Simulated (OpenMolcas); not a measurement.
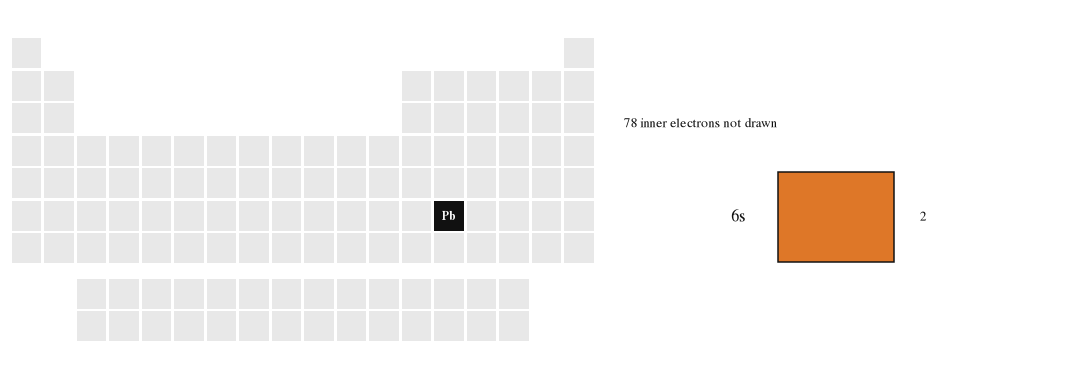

Left, the place of lead in the periodic table; right, the outer shells of the leading configuration of the lowest level: a box for each of the 2l + 1 orbitals, shaded by the share of the shell that is filled, with the electron count at the right.

Multiconfigurational calculation for Pb²⁺ (part 1 of 2)

Pb²⁺. Computed at this level: state-averaged RASSCF, active space 2 electrons in the shells 6s 6p 6d; RAS3 6d with at most 2 electrons, basis ANO-R3, X2C scalar Hamiltonian, spin-orbit coupling by RASSI with atomic mean-field integrals (OpenMolcas).

The input:
```
&GATEWAY
Coord
1

Pb 0.0 0.0 0.0
Basis=ANO-R3
Group=XYZ
NoMove
AngMom=0.0 0.0 0.0
AMFI
&SEWARD
&RASSCF
FileOrb=start.orb
Symmetry=1
Spin=3
nActEl=2 0 0
Inactive=20 19
Ras2=1 3
CIRoot=3 3 1
SDav=3
CIMx=300
Iter=120 100
PrWF=0.3
OrbListing=Nothing
MaxOrb=0
Atom
>>> COPY $Project.JobIph JOBPRE
&RASSCF
FileOrb=start.orb
Symmetry=1
Spin=3
nActEl=2 0 2
Inactive=20 19
Ras2=1 3
Ras3=5 0
CIRoot=3 3 1
SDav=18
CIMx=300
Iter=120 100
PrWF=0.3
OrbListing=Nothing
MaxOrb=0
Thrs=2.0e-7 1.0e-1 5.0e-4
Atom
>>> COPY $Project.JobIph JOB001
&RASSCF
FileOrb=start.orb
Symmetry=1
Spin=1
nActEl=2 0 2
Inactive=20 19
Ras2=1 3
Ras3=5 0
CIRoot=6 6 1
SDav=27
CIMx=300
Iter=120 100
PrWF=0.3
OrbListing=Nothing
MaxOrb=0
Thrs=2.0e-7 1.0e-1 5.0e-4
Atom
>>> COPY $Project.JobIph JOB002
&RASSCF
FileOrb=start.orb
Symmetry=2
Spin=3
nActEl=2 0 2
Inactive=20 19
Ras2=1 3
Ras3=5 0
CIRoot=3 3 1
SDav=18
CIMx=300
Iter=120 100
PrWF=0.3
OrbListing=Nothing
MaxOrb=0
Thrs=2.0e-7 1.0e-1 5.0e-4
Atom
>>> COPY $Project.JobIph JOB003
&RASSCF
FileOrb=start.orb
Symmetry=2
Spin=1
nActEl=2 0 2
Inactive=20 19
Ras2=1 3
Ras3=5 0
CIRoot=3 3 1
SDav=18
CIMx=300
Iter=120 100
PrWF=0.3
OrbListing=Nothing
MaxOrb=0
Thrs=2.0e-7 1.0e-1 5.0e-4
Atom
>>> COPY $Project.JobIph JOB004
&RASSI
NrOfJobIphs=4 3 6 3 3
1 2 3
1 2 3 4 5 6
1 2 3
1 2 3
IphNames
JOB001
JOB002
JOB003
JOB004
EJob
SpinOrbit
DIPRint=1.0
SOCoupling=1000.0
Subsets=2
MEES
Property=10
'ANGMOM' 1 'ANGMOM' 2 'ANGMOM' 3 'MLTPL  1' 1 'MLTPL  1' 2 'MLTPL  1' 3
'AMFI' 1 'AMFI' 2 'AMFI' 3 'MLTPL  2' 6
SOProperty=3
'ANGMOM' 1 'ANGMOM' 2 'ANGMOM' 3
```

The file start.orb holds starting orbitals from an earlier step. A driver script formed the levels outside the program, from RASSI's spin-orbit matrix and the active-space energies, averaged over the components of each term or state.

Command:
```bash
OMP_NUM_THREADS=1 MOLCAS_MEM=2252 MOLCAS_PROJECT=a pymolcas a.inp > a.log  # once for each step of the input, in one work folder
```

The program's output (extracts):
```
--- SEWARD ---
Basis set label: PB.ANO-R...9S8P6D3F2G1H.

      Electronic valence basis set:
      ------------------
      Associated Effective Charge  82.000000 au
      Associated Actual Charge     82.000000 au
      Nuclear Model: Finite nucleus - Gaussian distribution
        Gaussian exponent, Xi/bohr**(-2):  1.37688E+08

      Shell  nPrim  nBasis  Cartesian Spherical Contaminant
         s      25       9        X
         p      22       8        X
         d      15       6                 X
         f       9       3                 X
         g       5       2                 X
         h       4       1                 X
                  Relativistic X2C integrals
                  Atomic mean-field integrals
--- RASSCF ---
Wave function specifications:
      -----------------------------

      Number of closed shell electrons          78
      Number of electrons in active shells       2
      Max number of holes in RAS1 space          0
      Max nr of electrons in RAS3 space          2
      Number of inactive orbitals               39
      Number of active orbitals                  9
      Number of secondary orbitals              65
      Spin quantum number                      1.0
      State symmetry                             1
Orbital specifications:
      -----------------------

      Symmetry species                           1   2
                                                ag  au
      Frozen orbitals                            0   0
      Inactive orbitals                         20  19
      Active orbitals                            6   3
      RAS1 orbitals                              0   0
      RAS2 orbitals                              1   3
      RAS3 orbitals                              5   0
      Secondary orbitals                        31  34
      Deleted orbitals                           0   0
      Number of basis functions                 57  56
      Number of CSFs                            18
      Number of root(s) required                 3
      Iter CI   SX   CI       RASSCF       Energy    max ROT     max BLB   max BLB  Level Ln srch  Step   QN
          iter iter root      energy       change     param      element    value   shift minimum  type update
 Nr of preliminary CI iterations:   1
 ###############################################################################
 ###############################################################################
 ###                                                                         ###
 ###                                                                         ###
 ###    WARNING: Problems in orbital optimization.                           ###
 ###                                                                         ###
 ###                                                                         ###
 ###############################################################################
 ###############################################################################
  Warning: In symmetry  1, orbital p=  21 has diagonal density matrix element D(p,p) close to zero. D(p,p)=  9.239899E-23
      Total energies have been shifted. Add               -20000.00 au
        ...
 ###############################################################################
 ###############################################################################
  Warning: In symmetry  1, orbital p=  21 has diagonal density matrix element D(p,p) close to zero. D(p,p)=  2.164548E-23
        4   1    3    0  -878.73542863    2.55E-11   4.45E-06   11  33 2  1.00E-06   0.50   0.00    SX    NO
      Convergence after  4 iterations
        5   1    3    0  -878.73542863   -3.27E-11   4.45E-06   11  33 2 -6.12E-07   0.50   0.00    SX    NO
      Natural orbitals and occupation numbers for root  1
      sym 1:   0.000000   0.000823   0.000823   0.003293   0.003293   0.000000
      sym 2:   0.995883  -0.000000   0.995883
      Natural orbitals and occupation numbers for root  2
      sym 1:  -0.000000  -0.000000   0.003293   0.000823   0.003293   0.000823
      sym 2:   0.000000   0.995883   0.995883
      Natural orbitals and occupation numbers for root  3
      sym 1:   0.000000   0.003293   0.000823   0.000823  -0.000000   0.003293
      sym 2:   0.995883   0.995883   0.000000
::    RASSCF root number  1 Total energy: -20878.73542863
::    RASSCF root number  2 Total energy: -20878.73542863
::    RASSCF root number  3 Total energy: -20878.73542863
--- RASSCF ---
Wave function specifications:
      -----------------------------

      Number of closed shell electrons          78
      Number of electrons in active shells       2
      Max number of holes in RAS1 space          0
      Max nr of electrons in RAS3 space          2
      Number of inactive orbitals               39
      Number of active orbitals                  9
      Number of secondary orbitals              65
      Spin quantum number                      0.0
      State symmetry                             1
Orbital specifications:
      -----------------------

      Symmetry species                           1   2
                                                ag  au
      Frozen orbitals                            0   0
      Inactive orbitals                         20  19
      Active orbitals                            6   3
      RAS1 orbitals                              0   0
      RAS2 orbitals                              1   3
      RAS3 orbitals                              5   0
      Secondary orbitals                        31  34
      Deleted orbitals                           0   0
      Number of basis functions                 57  56
      Number of CSFs                            27
      Number of root(s) required                 6
      Iter CI   SX   CI       RASSCF       Energy    max ROT     max BLB   max BLB  Level Ln srch  Step   QN
          iter iter root      energy       change     param      element    value   shift minimum  type update
 Nr of preliminary CI iterations:   1
      Total energies have been shifted. Add               -20000.00 au
        1   1   12    0  -878.86545377    0.00E+00   2.15E-01*  21  27 1  1.98E-02*  0.16   0.00    SX    NO
        2   1   12    0  -878.89399339   -2.85E-02*  7.74E-02   21  28 1 -1.46E-02*  0.04   0.00    SX    NO
        3   1   12    0  -878.89857889   -4.59E-03* -1.49E-02   17  24 2  6.03E-03*  0.01   0.00    SX    NO
        4   1   11    0  -878.89886231   -2.83E-04*  7.11E-03   15  29 1 -3.35E-03*  0.00   0.00    SX    NO
        5   1   11    0  -878.89888707   -2.48E-05*  2.32E-03   21  27 1  1.61E-03*  0.00   0.69    QN   YES
        6   1    8    0  -878.89889558   -8.51E-06*  2.75E-04   21  27 1  1.25E-04   0.00   1.04    QN   YES
        7   1    8    0  -878.89889564   -5.87E-08   8.85E-05   21  27 1 -5.59E-05   0.00   0.81    QN   YES
      Convergence after  7 iterations
        8   1    8    0  -878.89889564   -9.01E-09   8.85E-05   17  33 1 -1.25E-05   0.00   0.81    QN   YES
      Natural orbitals and occupation numbers for root  1
      sym 1:   1.952077   0.000026   0.000026   0.000026   0.000026   0.000026
      sym 2:   0.015930   0.015930   0.015930
      Natural orbitals and occupation numbers for root  2
      sym 1:   0.608666   0.000001   0.000038   0.605351   0.000005   0.000029
      sym 2:   0.438375   0.006041   0.341496
      Natural orbitals and occupation numbers for root  3
      sym 1:   0.609467   0.000001   0.604544   0.000039   0.000027   0.000010
      sym 2:   0.313172   0.458867   0.013872
::    RASSCF root number  1 Total energy: -20879.43856238
::    RASSCF root number  2 Total energy: -20878.79096230
::    RASSCF root number  3 Total energy: -20878.79096230
::    RASSCF root number  4 Total energy: -20878.79096230
::    RASSCF root number  5 Total energy: -20878.79096230
::    RASSCF root number  6 Total energy: -20878.79096230
--- RASSCF ---
Wave function specifications:
      -----------------------------

      Number of closed shell electrons          78
      Number of electrons in active shells       2
      Max number of holes in RAS1 space          0
      Max nr of electrons in RAS3 space          2
      Number of inactive orbitals               39
      Number of active orbitals                  9
      Number of secondary orbitals              65
      Spin quantum number                      1.0
      State symmetry                             2
Orbital specifications:
      -----------------------

      Symmetry species                           1   2
                                                ag  au
      Frozen orbitals                            0   0
      Inactive orbitals                         20  19
      Active orbitals                            6   3
      RAS1 orbitals                              0   0
      RAS2 orbitals                              1   3
      RAS3 orbitals                              5   0
      Secondary orbitals                        31  34
      Deleted orbitals                           0   0
      Number of basis functions                 57  56
      Number of CSFs                            18
      Number of root(s) required                 3
      Iter CI   SX   CI       RASSCF       Energy    max ROT     max BLB   max BLB  Level Ln srch  Step   QN
          iter iter root      energy       change     param      element    value   shift minimum  type update
 Nr of preliminary CI iterations:   1
      Total energies have been shifted. Add               -20000.00 au
        1   1    5    0  -879.14425917    0.00E+00  -4.35E-06   21  27 1 -5.76E-07   0.00   0.00    SX    NO
        2   1    3    0  -879.14425917   -6.55E-11   4.36E-07   21  27 1  7.71E-08   0.00   0.00    SX    NO
        3   1    2    0  -879.14425917    3.64E-11  -2.21E-07   21  27 1 -5.80E-08   0.00   0.00    SX    NO
        4   1    1    0  -879.14425917   -7.28E-12   0.00E+00   20  29 2  1.49E-08   0.00   0.00    SX    NO
      Convergence after  4 iterations
        5   1    1    0  -879.14425917    4.73E-11   0.00E+00   20  29 2  1.49E-08   0.00   0.00    SX    NO
      Natural orbitals and occupation numbers for root  1
      sym 1:   0.997794   0.001103   0.001103  -0.000000   0.000000  -0.000000
      sym 2:   0.997794   0.001103   0.001103
      Natural orbitals and occupation numbers for root  2
      sym 1:   0.997794   0.001103  -0.000000   0.001103  -0.000000  -0.000000
      sym 2:   0.001103   0.997794   0.001103
      Natural orbitals and occupation numbers for root  3
      sym 1:   0.997794  -0.000000   0.001103   0.001103  -0.000000  -0.000000
      sym 2:   0.001103   0.001103   0.997794
::    RASSCF root number  1 Total energy: -20879.14425917
::    RASSCF root number  2 Total energy: -20879.14425917
::    RASSCF root number  3 Total energy: -20879.14425917
```

(Continued in part 2.) Outcome of the run: converged.

The OpenMolcas run behind this took 36 s of wall time on one thread (processor not recorded).
